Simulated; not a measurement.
## C$_{2}$H$_{8}$AlN: geometry relaxation (part 1 of 2)

The run: geometry relaxation of C$_{2}$H$_{8}$AlN. Method and program: RKS PBE0-D4/def2-TZVP.

The geometry: PBE-D4/def2-SVP start. Figures and captions count atoms from 1; the log counts them from 0 in places.

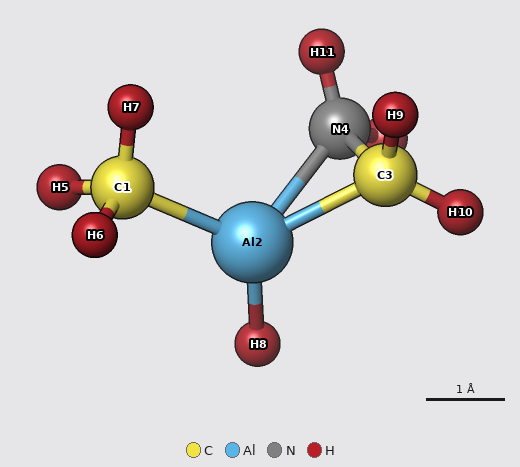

**Figure 1.** The starting structure (ball-and-stick view, seen at a tilt; atoms are numbered from 1 in the order of the input). Sticks mark near contacts. Bond lengths as drawn: Al–C 1.97 to 1.98 Å, Al–H 1.61 Å, Al–N 2.05 Å, C–H 1.11 Å, C–N 1.53 Å and H–N 1.03 Å.

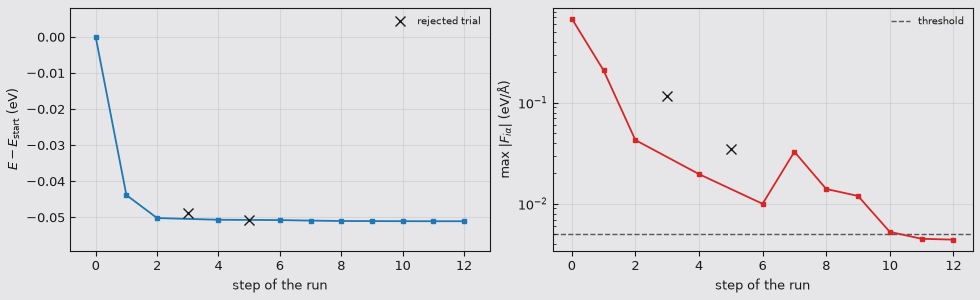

**Figure 2.** Progress of the relaxation, step by step (the first geometry is step 0 here and step 1 in the log).

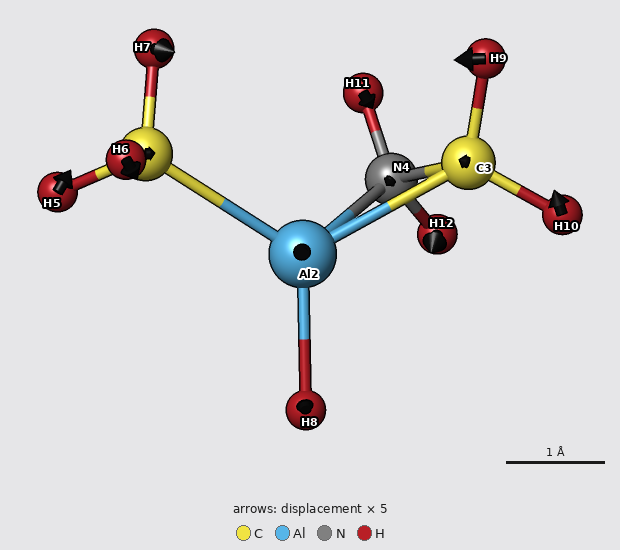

**Figure 3.** The starting structure with the displacements as black arrows, magnified 5 times (ball-and-stick view, seen at a tilt). The two geometries are laid on each other by the best rigid fit. The largest moves after the best rigid fit, 0.067 Å, are those of H9 and H12. By element the largest moves are H 0.067 Å, Al 0.034 Å, C 0.023 Å, N 0.019 Å. Among the contacts that change: Al2–N4 2.048 → 2.004 Å, Al2–C3 1.978 → 1.954 Å, N4–H11 1.027 → 1.010 Å, C1–H5 1.111 → 1.094 Å. Among the angles that change: Al2–N4–H12 124.4° → 122.0°, Al2–C3–H10 122.1° → 124.2°. The energy falls by 0.051 eV in 12 geometry steps. Largest force component: 0.68 eV/Å at the start, 0.0044 eV/Å at the end. The line search rejected the trial steps at points 3, 5 (counted from 0) and went back. (Atoms are counted from 1 in the order of the input.)

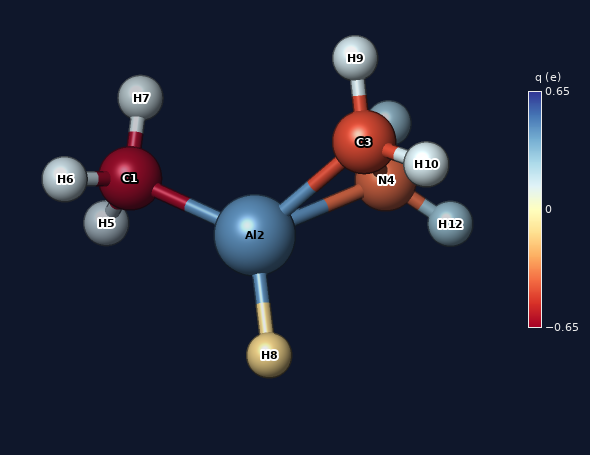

**Figure 4.** Mulliken charges, as the colour of each atom (ball-and-stick view, seen at a tilt; atoms are numbered from 1 in the order of the input). By element: C −0.62 to −0.46, Al +0.43, N −0.38 and H −0.13 to +0.25 e.

The input and output of the run follow.

Input file
```yaml
crystal:
  periodic: [false, false, false]
  atoms:
    - {symbol: C, position_ang: [-1.325132, 1.357703, -0.578041]}
    - {symbol: Al, position_ang: [-0.619556, -0.054219, 0.608714]}
    - {symbol: C, position_ang: [1.332389, -0.327563, 0.777550]}
    - {symbol: N, position_ang: [0.776719, -1.216282, -0.337577]}
    - {symbol: H, position_ang: [-2.205732, 1.002515, -1.154555]}
    - {symbol: H, position_ang: [-1.659795, 2.246246, -0.000477]}
    - {symbol: H, position_ang: [-0.570167, 1.720945, -1.307848]}
    - {symbol: H, position_ang: [-1.555963, -0.993807, 1.512281]}
    - {symbol: H, position_ang: [2.092199, 0.370391, 0.380749]}
    - {symbol: H, position_ang: [1.772424, -0.944330, 1.582426]}
    - {symbol: H, position_ang: [1.142710, -0.993571, -1.270952]}
    - {symbol: H, position_ang: [0.896905, -2.223228, -0.178169]}
basis:
  gaussian: {orbitals: def2-TZVP}
hamiltonian: {xc: pbe0, dispersion: d4}
relax: {f_tol: 0.005, max_steps: 150}
```

Command:
```bash
dft run in.yaml --threads 2 --pin off --events-out ev --progress --plain --max-ram 4352MiB
```

Log
```
Functional definition: PBE0
  name "PBE0"
  cite "Adamo & Barone, J. Chem. Phys. 110, 6158 (1999) doi:10.1063/1.478522"
  cite "Perdew, Burke & Ernzerhof, Phys. Rev. Lett. 77, 3865 (1996) doi:10.1103/PhysRevLett.77.3865"
  parent pbe
  parameter a = 0.25
  parameter kappa = 0.804
  parameter beta = 0.06672455060314922
  exchange = (1 - a)*pbe_x(kappa = kappa, mu = beta*pi^2/3) + a*exact_x
  correlation = pbe_c(beta = beta)
1146 factors; their error is unknown
mean field evaluation 1: about -10273.5067 eV, gradient 7.4e1 eV
mean field evaluation 2: about -10264.3655 eV, gradient 9.2e1 eV
mean field evaluation 4: about -10285.3697 eV, gradient 5.4e0 eV
mean field evaluation 8: about -10285.4344 eV, gradient 7.5e-2 eV
mean field evaluation 16: about -10285.4362 eV, gradient 1.8e-5 eV
mean field -10285.43624207 eV, -377.9828101770 hartree, gradient 1.8e-5 eV, S^2 0.000000; 0 other end points of the search recorded, 0 dependent functions left out
the calculation of the forces begins
reference -10285.43627795 eV, -377.9828114955 hartree; 20, 20 occupied and 158, 158 virtual orbitals, 1146 factors
relax step   1: F+E_penalty+E_count = -10285.60549942 eV  Δ(F+E_penalty+E_count) = +0.000e0 eV  max|allowed force component| = 6.819e-1 eV/Å  Δτ_max = 0.0000 Å  (26 SCF iters, accepted)
these checks for a lower state are left out or cut short: starts, cluster_reference, orbital_swaps, neighbouring_geometries, increment
1146 factors; their error is unknown
mean field -10285.47925751 eV, -377.9843909652 hartree, gradient 2.0e-5 eV, S^2 0.000000; 0 other end points of the search recorded, 0 dependent functions left out
[... from here on the field's lines of each further geometry are left out, up to the last ...]
relax step   2: F+E_penalty+E_count = -10285.64930744 eV  Δ(F+E_penalty+E_count) = -4.381e-2 eV  max|allowed force component| = 2.095e-1 eV/Å  Δτ_max = 0.0248 Å  (30 SCF iters, accepted)
relax step   3: F+E_penalty+E_count = -10285.65567476 eV  Δ(F+E_penalty+E_count) = -6.367e-3 eV  max|allowed force component| = 4.281e-2 eV/Å  Δτ_max = 0.0196 Å  (30 SCF iters, accepted)
relax step   4: F+E_penalty+E_count = -10285.65419959 eV  Δ(F+E_penalty+E_count) = +1.475e-3 eV  max|allowed force component| = 1.177e-1 eV/Å  Δτ_max = 0.0150 Å  (29 SCF iters, rejected (line search))
relax step   5: F+E_penalty+E_count = -10285.65615395 eV  Δ(F+E_penalty+E_count) = -4.792e-4 eV  max|allowed force component| = 1.971e-2 eV/Å  Δτ_max = 0.0073 Å  (31 SCF iters, accepted)
relax step   6: F+E_penalty+E_count = -10285.65614591 eV  Δ(F+E_penalty+E_count) = +8.034e-6 eV  max|allowed force component| = 3.482e-2 eV/Å  Δτ_max = 0.0092 Å  (31 SCF iters, rejected (line search))
relax step   7: F+E_penalty+E_count = -10285.65624127 eV  Δ(F+E_penalty+E_count) = -8.733e-5 eV  max|allowed force component| = 1.001e-2 eV/Å  Δτ_max = 0.0045 Å  (31 SCF iters, accepted)
relax step   8: F+E_penalty+E_count = -10285.65638807 eV  Δ(F+E_penalty+E_count) = -1.468e-4 eV  max|allowed force component| = 3.278e-2 eV/Å  Δτ_max = 0.0184 Å  (30 SCF iters, accepted)
relax step   9: F+E_penalty+E_count = -10285.65649407 eV  Δ(F+E_penalty+E_count) = -1.060e-4 eV  max|allowed force component| = 1.404e-2 eV/Å  Δτ_max = 0.0117 Å  (30 SCF iters, accepted)
relax step  10: F+E_penalty+E_count = -10285.65652326 eV  Δ(F+E_penalty+E_count) = -2.918e-5 eV  max|allowed force component| = 1.198e-2 eV/Å  Δτ_max = 0.0070 Å  (31 SCF iters, accepted)
relax step  11: F+E_penalty+E_count = -10285.65654738 eV  Δ(F+E_penalty+E_count) = -2.413e-5 eV  max|allowed force component| = 5.283e-3 eV/Å  Δτ_max = 0.0053 Å  (31 SCF iters, accepted)
relax step  12: F+E_penalty+E_count = -10285.65655523 eV  Δ(F+E_penalty+E_count) = -7.854e-6 eV  max|allowed force component| = 4.514e-3 eV/Å  Δτ_max = 0.0044 Å  (31 SCF iters, accepted)
the calculation of the forces begins
reference -10285.48585931 eV, -377.9846335768 hartree; 20, 20 occupied and 158, 158 virtual orbitals, 1146 factors
relax step  13: F+E_penalty+E_count = -10285.65656168 eV  Δ(F+E_penalty+E_count) = -6.446e-6 eV  max|allowed force component| = 4.424e-3 eV/Å  Δτ_max = 0.0064 Å  (31 SCF iters, accepted)
1146 factors; their error is unknown
mean field -10285.48582379 eV, -377.9846322715 hartree, gradient 2.0e-5 eV, S^2 0.000000; 1 other end points of the search recorded, 0 dependent functions left out
the calculation of the forces begins
reference -10285.48585931 eV, -377.9846335768 hartree; 20, 20 occupied and 158, 158 virtual orbitals, 1146 factors
Total energy: -10285.65659720 eV, -377.9909080786 hartree
Atom 0 at    -1.307231     1.350471    -0.569905 Å, force    -0.001138     0.001862     0.000904 eV/Å
Atom 1 at    -0.611600    -0.073902     0.581703 Å, force    -0.000380     0.000747    -0.000709 eV/Å
Atom 2 at     1.319412    -0.313570     0.765406 Å, force     0.002635     0.004424     0.003424 eV/Å
Atom 3 at     0.759216    -1.215094    -0.331447 Å, force    -0.001779    -0.002033    -0.002858 eV/Å
Atom 4 at    -2.153999     1.010286    -1.173785 Å, force    -0.000218     0.000133    -0.000921 eV/Å
Atom 5 at    -1.664259     2.198260     0.024207 Å, force     0.001191    -0.002208    -0.001170 eV/Å
Atom 6 at    -0.545612     1.739204    -1.253080 Å, force    -0.000443    -0.000160     0.000805 eV/Å
Atom 7 at    -1.543530    -0.999700     1.482371 Å, force     0.000017    -0.000190     0.000731 eV/Å
Atom 8 at     2.038665     0.384962     0.343661 Å, force     0.000282     0.000628     0.000057 eV/Å
Atom 9 at     1.790239    -0.907510     1.544771 Å, force     0.000040    -0.001651     0.000242 eV/Å
Atom 10 at     1.140149    -1.027969    -1.248350 Å, force     0.000276     0.000436    -0.001052 eV/Å
Atom 11 at     0.855549    -2.200638    -0.131450 Å, force    -0.000484    -0.001987     0.000545 eV/Å
Dipole moment:     0.474494    -0.287388    -0.343750 e Å
```

Trajectory as extended XYZ (Å, eV, eV/Å), 13 frames, from step=1 to step=13
```
12
Properties=species:S:1:pos:R:3:forces:R:3 step=1 energy=-10285.60550
C    -1.3251    1.3577   -0.5780   -0.1300   0.2705  -0.1944
Al   -0.6196   -0.0542    0.6087    0.3154  -0.1647  -0.1847
C     1.3324   -0.3276    0.7775    0.2410   0.0211   0.0896
N     0.7767   -1.2163   -0.3376    0.1613  -0.3037  -0.3301
H    -2.2057    1.0025   -1.1546    0.4130   0.1744   0.2681
H    -1.6598    2.2462   -0.0005    0.1452  -0.4215  -0.2599
H    -0.5702    1.7209   -1.3078   -0.3475  -0.1916   0.3493
H    -1.5560   -0.9938    1.5123    0.0954   0.1181  -0.0869
H     2.0922    0.3704    0.3807   -0.3904  -0.3820   0.1907
H     1.7724   -0.9443    1.5824   -0.2175   0.3040  -0.4498
H     1.1427   -0.9936   -1.2710   -0.2190  -0.1065   0.6553
H     0.8969   -2.2232   -0.1782   -0.0669   0.6819  -0.0472
12
Properties=species:S:1:pos:R:3:forces:R:3 step=2 energy=-10285.64931
C    -1.3186    1.3509   -0.5740   -0.0391   0.0816  -0.0662
Al   -0.6170   -0.0602    0.5985    0.2095  -0.0817  -0.1194
C     1.3222   -0.3221    0.7718    0.0658  -0.0061   0.0328
N     0.7700   -1.2136   -0.3371   -0.0110  -0.0510  -0.0859
H    -2.1854    1.0040   -1.1538    0.1211   0.0448   0.0805
H    -1.6552    2.2244    0.0030    0.0490  -0.1291  -0.0663
H    -0.5653    1.7139   -1.2874   -0.0973  -0.0552   0.1006
H    -1.5488   -0.9807    1.5055    0.0122   0.0109  -0.0066
H     2.0736    0.3631    0.3722   -0.1215  -0.0907   0.0592
H     1.7638   -0.9346    1.5613   -0.0688   0.1003  -0.1108
H     1.1408   -0.9941   -1.2559   -0.0773  -0.0102   0.1726
H     0.8969   -2.2062   -0.1699   -0.0427   0.1863   0.0094
```

Time and hardware: the PBE0-D4/def2-TZVP relaxation behind this (12 atoms in its input) took 48 s of wall time on 2 threads of Intel Xeon Platinum 8223CL. The host was shared, so the time is rough. The program was a development build.
